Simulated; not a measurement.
# O_i (6-fold void) (+1) in a 96-atom cell of ZrO2 (P2_1/c)

Wanted: the geometry of O_i (6-fold void) at charge +1 in ZrO2 (P2_1/c), and the states that it brings. We take a cell of 96 host atoms with 1 O put in.

Main program and level: unnamed code; plane-wave PAW DFT, r2SCAN; relaxation and single points of a defect supercell at fixed charge in a uniform background.

## 1. Set-up

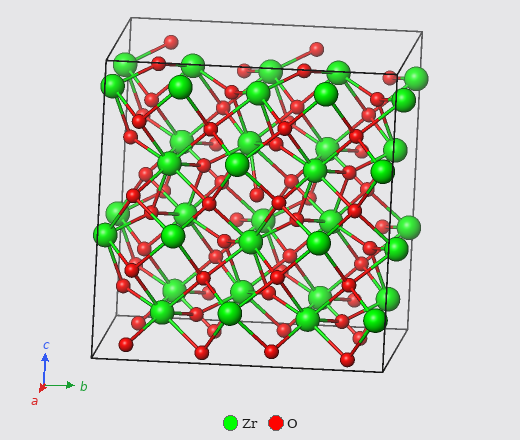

The cell as given, slightly off an axis (zirconium green, oxygen red). Some periodic images of atoms are drawn too.

The cell holds 97 atoms: 32 Zr and 65 O. Its edges and angles: a = 10.304 Å, b = 10.454 Å, c = 10.658 Å, α = 90.0°, β = 99.4°, γ = 90.0°. It derives from ZrO2 (space group P2_1/c). Nearest the centre at fractional (0.435, 0.018, 0.234): O97 at 0.00 Å, Zr25 at 2.03 Å, O54 at 2.03 Å, O36 at 2.03 Å, O9 at 2.03 Å, O35 at 2.17 Å, O53 at 2.21 Å, O32 at 2.62 Å. The cell carries charge +1.

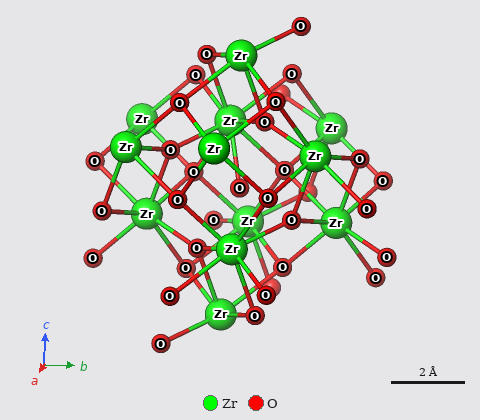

The atoms within 5 Å of the centre.

Screening for the image-charge correction: ε∞ = principal values (4.99, 5.46, 5.48), ε0 = principal values (17.55, 22.75, 24.92), computed on the host (DFPT, PBEsol, on the r2SCAN cell), and a cell off the functional's own equilibrium shifts the ionic part.

The cell's shortest repeat is 10.3 Å.

The run is spin-polarised, with the moment locked to 1 μB.

## 2. Relaxation, r2SCAN

Each atom starts 0.05 Å or so off its site in a random direction. Forces are taken at one point at (¼, ¼, ¼). The cell holds 1 electron fewer than the neutral one, with a uniform background that keeps it neutral on the whole. The electron count is odd, so at least one spin is unpaired; this run locks the moment at 1 μB.

qp1_M1.relax/input.yaml reads:

```yaml
crystal:
  lattice:
    - [10.30448712, 0.0, 0.00352834]
    - [0.0, 10.45403705, 0.0]
    - [-1.74354127, 0.0, 10.51483505]
  atoms:
    - { symbol: Zr, position: [0.36192815, 0.47894413, 0.39512011] }
    - { symbol: Zr, position: [0.36192815, 0.27105587, 0.14512011] }
    - { symbol: Zr, position: [0.13807185, 0.22894413, 0.35487989] }
    - { symbol: Zr, position: [0.13807185, 0.02105587, 0.10487989] }
    - { symbol: O, position: [0.0346024, 0.08315554, 0.42201239] }
    - { symbol: O, position: [0.0346024, 0.16684446, 0.17201239] }
    - { symbol: O, position: [0.27519842, 0.12868602, 0.01104655] }
    - { symbol: O, position: [0.22480158, 0.37868602, 0.23895345] }
    - { symbol: O, position: [0.27519842, 0.12131398, 0.26104655] }
[... 1 atom line left out ...]
    - { symbol: O, position: [0.4653976, 0.33315554, 0.32798761] }
    - { symbol: O, position: [0.4653976, 0.41684446, 0.07798761] }
[... 4 atom lines left out ...]
    - { symbol: O, position: [0.0346024, 0.08315554, 0.92201239] }
[... 1 atom line left out ...]
    - { symbol: O, position: [0.27519842, 0.12868602, 0.51104655] }
[... 2 atom lines left out ...]
    - { symbol: O, position: [0.22480158, 0.37131398, 0.98895345] }
[... 2 atom lines left out ...]
    - { symbol: Zr, position: [0.36192815, 0.97894413, 0.39512011] }
    - { symbol: Zr, position: [0.36192815, 0.77105587, 0.14512011] }
    - { symbol: Zr, position: [0.13807185, 0.72894413, 0.35487989] }
[... 3 atom lines left out ...]
    - { symbol: O, position: [0.27519842, 0.62868602, 0.01104655] }
    - { symbol: O, position: [0.22480158, 0.87868602, 0.23895345] }
    - { symbol: O, position: [0.27519842, 0.62131398, 0.26104655] }
    - { symbol: O, position: [0.22480158, 0.87131398, 0.48895345] }
    - { symbol: O, position: [0.4653976, 0.83315554, 0.32798761] }
    - { symbol: O, position: [0.4653976, 0.91684446, 0.07798761] }
    - { symbol: Zr, position: [0.36192815, 0.97894413, 0.89512011] }
[... 8 atom lines left out ...]
    - { symbol: O, position: [0.22480158, 0.87131398, 0.98895345] }
    - { symbol: O, position: [0.4653976, 0.83315554, 0.82798761] }
    - { symbol: O, position: [0.4653976, 0.91684446, 0.57798761] }
[... 2 atom lines left out ...]
    - { symbol: Zr, position: [0.63807185, 0.22894413, 0.35487989] }
    - { symbol: Zr, position: [0.63807185, 0.02105587, 0.10487989] }
    - { symbol: O, position: [0.5346024, 0.08315554, 0.42201239] }
    - { symbol: O, position: [0.5346024, 0.16684446, 0.17201239] }
    - { symbol: O, position: [0.77519842, 0.12868602, 0.01104655] }
    - { symbol: O, position: [0.72480158, 0.37868602, 0.23895345] }
    - { symbol: O, position: [0.77519842, 0.12131398, 0.26104655] }
[... 6 atom lines left out ...]
    - { symbol: Zr, position: [0.63807185, 0.02105587, 0.60487989] }
    - { symbol: O, position: [0.5346024, 0.08315554, 0.92201239] }
    - { symbol: O, position: [0.5346024, 0.16684446, 0.67201239] }
    - { symbol: O, position: [0.77519842, 0.12868602, 0.51104655] }
[... 5 atom lines left out ...]
    - { symbol: Zr, position: [0.86192815, 0.97894413, 0.39512011] }
[... 1 atom line left out ...]
    - { symbol: Zr, position: [0.63807185, 0.72894413, 0.35487989] }
[... 2 atom lines left out ...]
    - { symbol: O, position: [0.5346024, 0.66684446, 0.17201239] }
[... 1 atom line left out ...]
    - { symbol: O, position: [0.72480158, 0.87868602, 0.23895345] }
[... 1 atom line left out ...]
    - { symbol: O, position: [0.72480158, 0.87131398, 0.48895345] }
[... 1 atom line left out ...]
    - { symbol: O, position: [0.9653976, 0.91684446, 0.07798761] }
[... 9 atom lines left out ...]
    - { symbol: O, position: [0.72480158, 0.87131398, 0.98895345] }
[... 2 atom lines left out ...]
    - { symbol: O, position: [0.435378, 0.017799, 0.233722] }
  host:
    repeats: [2, 2, 2]
    atoms:
      - { symbol: Zr, position: [0.7238563, 0.95788826, 0.79024022] }
      - { symbol: Zr, position: [0.7238563, 0.54211174, 0.29024022] }
      # ... 10 more atoms of the perfect host
total_charge: 1
basis:
  ecutwfc: 500
  xc_grid: 2
hamiltonian:
  xc: r2scan
  pseudopotentials: { kind: paw, paw: { folder: soft_1 } }
kpoints:
  mp_grid: { grid: [1, 1, 1], shift: [0.25, 0.25, 0.25] }
magnetization:
  spin_polarized: true
  initial_magnetization: 1
  spin_locking: { lock_magnetization: hard }
scf:
  occupations: { method: fixed }
  max_iter: 80
output:
  forces: true
  charged_corrections:
    epsilon: [[5.41, 0.0, 0.17], [0.0, 5.46, 0.0], [0.17, 0.0, 5.06]]
    static_epsilon: [[24.57, 0.0, 1.56], [0.0, 22.75, 0.0], [1.56, 0.0, 17.9]]
    defect_position: [0.435378, 0.017799, 0.233722]
relax:
  f_tol: 0.02
  max_steps: 80
  random_displacement: { amplitude: 0.05, seed: 7796 }
checkpoint:
  write: "../qp1_M1.relax.run"
  compress: false
  write_wavefunctions: true
  write_every: 100000
```

Run with:

```bash
$ dft run input.yaml --threads 6 --pin off --max-ram 37683MiB --backend cuda --events-out ev --progress --plain --runs-dir out
```

Numbers of over 12 decimals in the logs are rounded to 6 here.

The log of the run:

```text
[... repeated set-up lines and file paths are left out, and long positions are rounded to six places ...]
Warning: This run holds its total moment fixed (magnetization.spin_locking.lock_magnetization: hard) and mixes its density by anderson or broyden (scf.mixing.algorithm, typed or taken by auto). [...]
Engine: dft, x86_64-unknown-linux-gnu
Pseudopotentials: kind: paw
Pseudopotential: Zr, paw, valence charge 12, recommended cutoff 500 eV (meta_gga), soft_1/Zr.paw
Pseudopotential: O, paw, valence charge 6, recommended cutoff 500 eV (meta_gga), soft_1/O.paw
Functional definition: r2SCAN
  parameter k0 = 0.174
  parameter k1 = 0.065
  parameter a1 = 4.9479
  exchange = r2scan_x(k0 = k0, k1 = k1, a1 = a1)
  correlation = r2scan_c
device memory: the entry about to start is reckoned to put 9.9 GiB on a device that reports 72.4 GiB free
GPU FFT provider: cuFFT
GPU libraries: cuBLAS 13.8.2, cuFFT 12.4.0, cuSOLVER 12.3.4
Crystal: 97 atoms, lattice volume = 1132.759 Å³
Basis set: ecut = 500 eV, 28759 PW (Γ), exchange–correlation on 160×160×160 points (8 copies of the dense FFT grid, shifted against one another)
Bands: 484, of which v1, the nominal top of the filled ones, is band 387 counted from 1 (386 counted from 0)
Symmetry: 1 space group operations
k-points: 1
Non-local potential: Zr, projectors of the file, l = 0: 3, l = 1: 2, l = 2: 2, l = 3: 1
Non-local potential: O, projectors of the file, l = 0: 2, l = 1: 2, l = 2: 1
PAW form: soft (Blöchl's): semilocal exchange-correlation on the pseudo side does not see the compensation charge
PAW frozen core: Zr, regenerated for the run's functional (the file was generated under x = pbe(κ = 0.804, μ = 0.219515), c = pbe(β = 0.066725))
PAW frozen core: O, regenerated for the run's functional (the file was generated under x = pbe(κ = 0.804, μ = 0.219515), c = pbe(β = 0.066725))
PAW one-centre angular grid: Zr, 590 points (default); XC on 160 Gauss nodes
PAW one-centre angular grid: O, 302 points (default); XC on 160 Gauss nodes
Initial density: superposition of atomic densities (chi_scale 0.1, normalization cell, long waves kept (reshape's long-wave potential 0.23 eV rms))
Starting moments: Σ|m| = 1 μB on 97 of 97 sites
Initial wavefunctions: pseudopotential atomic-orbital guess
GPU buffer pool allocated for 512000 grid points (all kernels)
GPU transforms: local potential: pruned to the plane-wave sphere, on 75×80×80; band sums: pruned to the plane-wave sphere, on 80×80×80
Functional: x = r2scan, c = r2scan; τ floored in thin density (d = 2e-4 eV/Å³)
SCF iter   1: F=—  HF=-171396.679654 eV  |F-HF|=—  |Δ(HF+E_count)|=         —  Δρ=4.17e-2 (↑3.56e-2 ↓4.17e-2)  dr2=8.36e1  dr2_τ=2.45e0  dr2_m=6.00e-1  M=1.000 μB ∫|m|=1.079 μB  β_m=1.20  ethr=3.10e-3  ⟨swp⟩=5.0  Hψ=2652  notcnv=0  defer=188
preconditioner: auto → Resta (q_TF=auto, 2.560 Å⁻¹)  ε∞=5.1  [insulator: Δε(μ)=0.400 eV  Ē_g=12.363 eV  n_scr=316 (ndim 8)  ℏωp=25.1 eV  f_vac=0.000  ε∞_Penn≈5.1]
spin=Collinear: Resta preconditioning applied to the charge; magnetization (m = ρ↑ − ρ↓) channel mixes plain (no charge-response kernel on spin).
SCF iter   2: F=—  HF=-171391.319964 eV  |F-HF|=—  |Δ(HF+E_count)|=    5.36e0  Δρ=2.31e-2 (↑2.31e-2 ↓2.31e-2)  dr2=2.53e1  dr2_τ=3.83e-1  dr2_m=3.64e-2  M=1.000 μB ∫|m|=1.154 μB  β_m=1.20  ethr=3.10e-3  ⟨swp⟩=5.0  Hψ=1571  notcnv=0  defer=189  κ⁻¹=1.0e0(r=1)
SCF iter   3: F=—  HF=-171393.181374 eV  |F-HF|=—  |Δ(HF+E_count)|=    1.86e0  Δρ=1.60e-2 (↑1.56e-2 ↓1.60e-2)  dr2=9.44e0  dr2_τ=1.32e-1  dr2_m=2.02e-2  M=1.000 μB ∫|m|=1.313 μB  β_m=1.20  ethr=3.10e-3  ⟨swp⟩=2.0  Hψ=1233  notcnv=0  defer=189  κ⁻¹=7.8e-2(r=2)
SCF iter   4: F=—  HF=-171394.080467 eV  |F-HF|=—  |Δ(HF+E_count)|=   8.99e-1  Δρ=7.97e-3 (↑7.71e-3 ↓7.97e-3)  dr2=2.29e0  dr2_τ=3.44e-2  dr2_m=2.29e-2  M=1.000 μB ∫|m|=1.466 μB  β_m=1.20  ethr=1.22e-3  ⟨swp⟩=2.5  Hψ=1556  notcnv=0  defer=191  κ⁻¹=1.9e-2(r=3)
SCF iter   5: F=—  HF=-171394.153715 eV  |F-HF|=—  |Δ(HF+E_count)|=   7.32e-2  Δρ=4.21e-3 (↑4.21e-3 ↓3.49e-3)  dr2=4.95e-1  dr2_τ=8.50e-3  dr2_m=2.26e-2  M=1.000 μB ∫|m|=1.869 μB  β_m=1.20  ethr=2.96e-4  ⟨swp⟩=2.5  Hψ=1303  notcnv=0  defer=191  κ⁻¹=8.7e-3(r=4)
SCF iter   6: F=—  HF=-171394.219012 eV  |F-HF|=—  |Δ(HF+E_count)|=   6.53e-2  Δρ=3.15e-3 (↑3.15e-3 ↓2.41e-3)  dr2=2.01e-1  dr2_τ=3.90e-3  dr2_m=1.60e-2  M=1.000 μB ∫|m|=2.100 μB  β_m=1.20  ethr=6.41e-5  ⟨swp⟩=3.0  Hψ=1556  notcnv=0  defer=191  κ⁻¹=3.6e-3(r=5)
SCF iter   7: F=—  HF=-171394.261059 eV  |F-HF|=—  |Δ(HF+E_count)|=   4.20e-2  Δρ=2.23e-3 (↑2.23e-3 ↓2.22e-3)  dr2=1.08e-1  dr2_τ=1.77e-3  dr2_m=2.41e-3  M=1.000 μB ∫|m|=2.206 μB  β_m=1.20  ethr=2.60e-5  ⟨swp⟩=3.0  Hψ=1306  notcnv=0  defer=191  κ⁻¹=6.1e-4(r=6)
SCF iter   8: F=—  HF=-171394.329541 eV  |F-HF|=—  |Δ(HF+E_count)|=   6.85e-2  Δρ=1.25e-3 (↑1.18e-3 ↓1.25e-3)  dr2=3.03e-2  dr2_τ=6.00e-4  dr2_m=8.39e-4  M=1.000 μB ∫|m|=2.291 μB  β_m=1.20  ethr=1.40e-5  ⟨swp⟩=3.0  Hψ=1720  notcnv=0  defer=191  κ⁻¹=2.0e-4(r=7)
SCF iter   9: F=—  HF=-171394.356454 eV  |F-HF|=—  |Δ(HF+E_count)|=   2.69e-2  Δρ=5.03e-4 (↑4.86e-4 ↓5.03e-4)  dr2=6.14e-3  dr2_τ=8.82e-5  dr2_m=1.42e-4  M=1.000 μB ∫|m|=2.290 μB  β_m=1.20  ethr=3.91e-6  ⟨swp⟩=3.0  Hψ=1621  notcnv=0  defer=191  κ⁻¹=8.6e-5(r=8)
[...]
relax step  13: F+E_penalty+E_count = -171399.36619458 eV  Δ(F+E_penalty+E_count) = -1.804e-3 eV  max|allowed force component| = 2.146e-2 eV/Å  Δτ_max = 0.0088 Å  (9 SCF iters, accepted)
[...]
relax step  14: F+E_penalty+E_count = -171399.36655252 eV  Δ(F+E_penalty+E_count) = -3.579e-4 eV  max|allowed force component| = 1.352e-2 eV/Å  Δτ_max = 0.0025 Å  (8 SCF iters, accepted)
NSCF: frozen V_eff on 1 k-points
the band table was solved once a step of the walk had ended and its energy, with any forces and stress, was formed, with the checks that follow a solve (5116 applications of the Hamiltonian). They found nothing against the state; [...]
iter 1 solved again at ethr=1.51e-12 eV; its pass at ethr=3.10e-3 eV (dr2=1.16e-8 eV) is discarded
SCF iter   1: F=—  HF=-171399.366553 eV  |F-HF|=—  |Δ(HF+E_count)|=         —  Δρ=7.49e-7 (↑7.49e-7 ↓7.40e-7)  dr2=1.14e-8  dr2_τ=3.32e-10  dr2_m=1.23e-10  M=1.000 μB ∫|m|=1.195 μB  β_m=1.20  ethr=1.51e-12  ⟨swp⟩=2.0  Hψ=3459  notcnv=0
SCF iter   2: F=-171399.366553 eV  HF=-171399.366553 eV  |F-HF|=5.09e-9  |Δ(HF+E_count)|=   4.05e-9  Δρ=5.46e-7 (↑5.44e-7 ↓5.46e-7)  dr2=6.47e-9  dr2_τ=1.61e-10  dr2_m=7.61e-12  M=1.000 μB ∫|m|=1.195 μB  ethr=1.47e-12  ⟨swp⟩=2.0  Hψ=1749  notcnv=0
SCF 15 converged in 2 iterations: F = -171399.366553 eV  dr2 = 6.47e-9
NSCF: frozen V_eff on 1 k-points
the band table was solved once a step of the walk had ended and its energy, with any forces and stress, was formed, with the checks that follow a solve (3612 applications of the Hamiltonian). They found nothing against the state; [...]
SCF converged after 2 iterations
Stability not checked: this state was not tested for a lower state beside it, because the mixer in use, unlike msr1, does not test its closes by its own steps (another_mixer; see scf.mixing.algorithm and scf.lower_state_search)
Magnetization: 1.0000 μB (387.0000 up, 386.0000 down)
Absolute magnetization: 1.1966 μB (∫|ρ↑−ρ↓|, with the PAW one-centre terms)
Spin contamination: 0.0066 ħ² per cell (⟨S²⟩ above its minimum at these occupations)
Per-site moments (μB) at R_I (Å): [(0.000274694, 0.850391), (-0.00106142, 0.842599), (-7.976895284119485e-5, 0.839598), [... 94 left out ...]
Free energy (F): -171399.366553 eV
Harris-Foulkes:  -171399.366553 eV  (|F-HF|=5.09e-9)
Internal energy: -171399.366553 eV  (E = F + TS)
E sigma→0 (E₀):  -171399.366553 eV
Fermi energy:    10.078352 (↑ 10.078352, ↓ 10.012021) eV
--- Per-component energies (eV) ---
  E_band       = -3609.012563
  E_kinetic    = 21195.701368
  E_local      = -39996.077894  (includes V_loc(G=0)·N_el)
  E_nonlocal   = 5647.260707
  E_hartree    = 13945.387452
  E_xc         = -9448.798137
  E_vxc        = -13203.854738  (∫ρ·V_xc dr)
  E_paw        = -106080.656193  (= ΣΔE_a)
  E_vpaw       = -5949.698110  (= ΣTr[D̂ρ^β])
  E_aug_tail   = 0.017319  (compensation charges beyond the density's cutoff)
  E_vtau       = 806.863801  (kinetic-family band-sum trace: ∫τ·v_τ [+ j·A + Jᵃ·Aᵃ] dr)
  E_ewald      = -56654.853262
  E_core_change = -7.347912  (= ΣΔE_core)
  E_smearing   = -0.000000  (= −TS)
  E_closure    = 0.000000  (closes the sum)
  E_deformation_potential = 20.217535  (in the stress; not in F)
  Σ components = -171399.366553   (vs F -171399.366553, Δ=0.00e0)
--- Forces (eV/Å), atoms counted from 1 ---
  atom   1  Zr     0.00404144     0.00111103     0.00185451
  atom   2  Zr    -0.00599593    -0.00736138     0.00093217
  [... 6 atoms left out ...]
  atom   9  O      0.00097791     0.00397811    -0.00321574
  [... 15 atoms left out ...]
  atom  25  Zr     0.01065748    -0.00848162    -0.00955370
  atom  26  Zr     0.00672147     0.00160933    -0.00079546
  [... 5 atoms left out ...]
  atom  32  O     -0.00158066    -0.00183480     0.00166858
  [... 2 atoms left out ...]
  atom  35  O     -0.00751280     0.00529416     0.00170042
  atom  36  O      0.00088543    -0.00048348    -0.00303355
  [... 15 atoms left out ...]
  atom  52  Zr    -0.00940928    -0.00125141     0.00967520
  atom  53  O      0.00324758     0.00217683     0.00705619
  atom  54  O      0.01352520     0.00131379    -0.00531304
  [... 42 atoms left out ...]
  atom  97  O     -0.00910181     0.00116839    -0.00122890
  max |Σ_I F_I| component: 3.08e-3 eV/Å
--- Charged-cell corrections in eV (Makov–Payne, q = +1.000 e, ε = [[24.570, 0.000, 1.560], [0.000, 22.750, 0.000], [1.560, 0.000, 17.900]]) ---
  F (periodic)     = -171399.366553  (uncorrected; the corrections below are reported, never added to it)
  E_corr1          = +0.090423  (monopole, q²α_M/2ε̄L, of the cell on which ε is isotropic)
  F Makov-Payne    = -171399.276130  (F + E_corr1; no measured alignment; for a localised charge, not one spread in a band: unchecked)
  no potential alignment in this run, which stands beside a crystal: run the host's input off dft write-host-input, and read the two finished runs by dft place-levels (neither reads a slab, a wire or a sheet, whose cell leaves a vacuum)
--- Band table (eV) ---
  k-point 0 ↑: bands = ["-39.0838", "-39.0120", "-38.9446", "-38.9296", [... 476 left out ...] "17.5338", "17.5668", "17.6143", "17.6458"]
  k-point 0 ↓: bands = ["-39.0859", "-39.0234", "-38.9479", "-38.9312", [... 476 left out ...] "17.5444", "17.5691", "17.6189", "17.6498"]
--- Relaxed structure (14 steps of the walk, 12 accepted, 0 SCFs on fresh bases) ---
  F+E_penalty+E_count = -171399.36655252 eV   max|allowed force component| = 1.352e-2 eV/Å
  atoms:
    - { symbol: Zr, position: [0.362011, 0.479480, 0.395813] }
    - { symbol: Zr, position: [0.343517, 0.280218, 0.143309] }
    [... 6 atoms left out ...]
    - { symbol: O, position: [0.269172, 0.127207, 0.262166] }
    [... 15 atoms left out ...]
    - { symbol: Zr, position: [0.364069, 0.982368, 0.392404] }
    - { symbol: Zr, position: [0.360475, 0.767777, 0.144995] }
    [... 5 atoms left out ...]
    - { symbol: O, position: [0.226583, 0.880729, 0.237366] }
    [... 2 atoms left out ...]
    - { symbol: O, position: [0.466081, 0.833002, 0.326011] }
    - { symbol: O, position: [0.474489, 0.896934, 0.062305] }
    [... 15 atoms left out ...]
    - { symbol: Zr, position: [0.647246, 0.008413, 0.097640] }
    - { symbol: O, position: [0.529323, 0.099959, 0.434234] }
    - { symbol: O, position: [0.520012, 0.160456, 0.171104] }
    [... 42 atoms left out ...]
    - { symbol: O, position: [0.502040, 0.040818, 0.221661] }
```

It took 41 s on 1 × NVIDIA H100 80GB HBM3 with 6 threads of AMD EPYC 7R13 (Zen 3), shared host; peak memory 3.2 GiB; 79 s of CPU time.

The steps of the relaxation:

| step | energy less that of the first step (eV) | largest force component (eV/Å) |
| --- | --- | --- |
| 1 | 0.0000 | 2.8915 |
| 2 | -2.2329 | 1.8009 |
| 3 | -3.2525 | 1.7145 |
| 4 | -3.8630 | 1.1126 |
| 5 | -4.1662 | 0.7271 |
| 6 | -4.3438 | 1.1611 |
| 7 | -4.7781 | 0.9365 |
| 8 | -4.0770 | 9.5691 |
| 9 | -4.9577 | 0.2954 |
| 10 | -4.9860 | 0.2250 |
| 11 | -4.9992 | 0.0674 |
| 12 | -4.9987 | 0.1230 |
| 13 | -5.0010 | 0.0215 |
| 14 | -5.0013 | 0.0135 |

Relaxation steps 8, 12 were tried and not accepted.

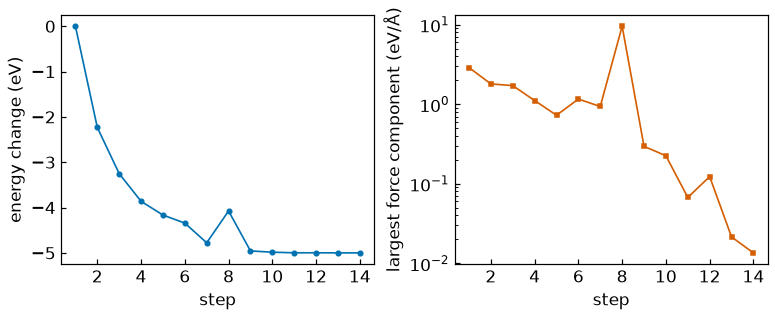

Energy and largest force along the relaxation.

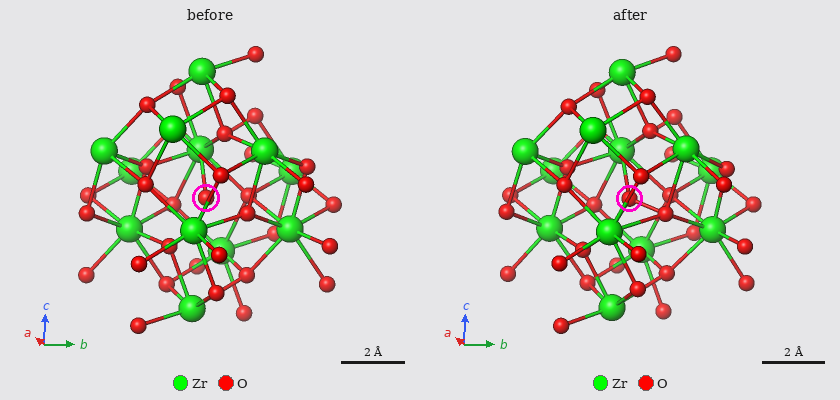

Before and after: the atoms that start within 5 Å of the centre. O97, which moves most, is ringed if it is among them.

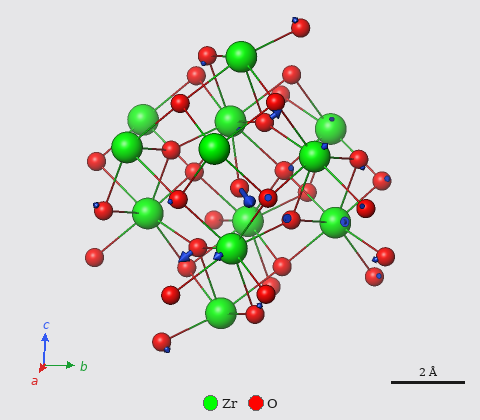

Displacements in the relaxation from the typed sites near the centre, exaggerated, the mean shift taken out; the longest in the cell stands for 0.76 Å.

The atoms that moved most (Å, from the sites as typed, ahead of the random displacement, the mean shift of all atoms taken out):

| atom | dx | dy | dz | length |
| --- | --- | --- | --- | --- |
| O97 | 0.709 | 0.239 | -0.122 | 0.758 |
| O36 | 0.122 | -0.210 | -0.160 | 0.291 |
| O53 | -0.075 | 0.174 | 0.133 | 0.231 |
| Zr2 | -0.185 | 0.094 | -0.015 | 0.208 |
| Zr52 | 0.108 | -0.134 | -0.072 | 0.186 |
| O54 | -0.148 | -0.068 | -0.005 | 0.163 |
| Zr51 | 0.030 | 0.077 | 0.088 | 0.121 |
| O12 | 0.005 | -0.104 | -0.036 | 0.111 |

The largest force component ends at 0.0135 eV/Å, within the tolerance of 0.02 eV/Å. The energy fell by 5.00 eV, counted from the randomly displaced start.

Neighbours of O97 at the end:

| atom | distance (Å) |
| --- | --- |
| O54 | 1.386 |
| Zr52 | 2.179 |
| O36 | 2.252 |
| O53 | 2.321 |
| O35 | 2.496 |
| Zr25 | 2.560 |
| O9 | 2.664 |
| Zr51 | 2.797 |
| O57 | 2.800 |

Among the atoms that came to bonding distance: O54–O97 1.39 Å (from 2.03).

(Part 1 of 2 ends here.)

[Logs are printed without paths, hosts, clocks, repeated set-up lines and the standing remarks that a program may print on its own settings, such as how far it seeks lower states.]

[Hosts, paths, dates, database ids (printed as entryN), source tags and the programs' standing remarks are cut or masked in the printed files.]

[A defect's name tells the site on which it was built; relaxed atoms can leave that site.]

[For some hosts the program warned that the k-mesh of the response run may be too coarse for force constants and the static dielectric constant; such warnings are not shown here.]
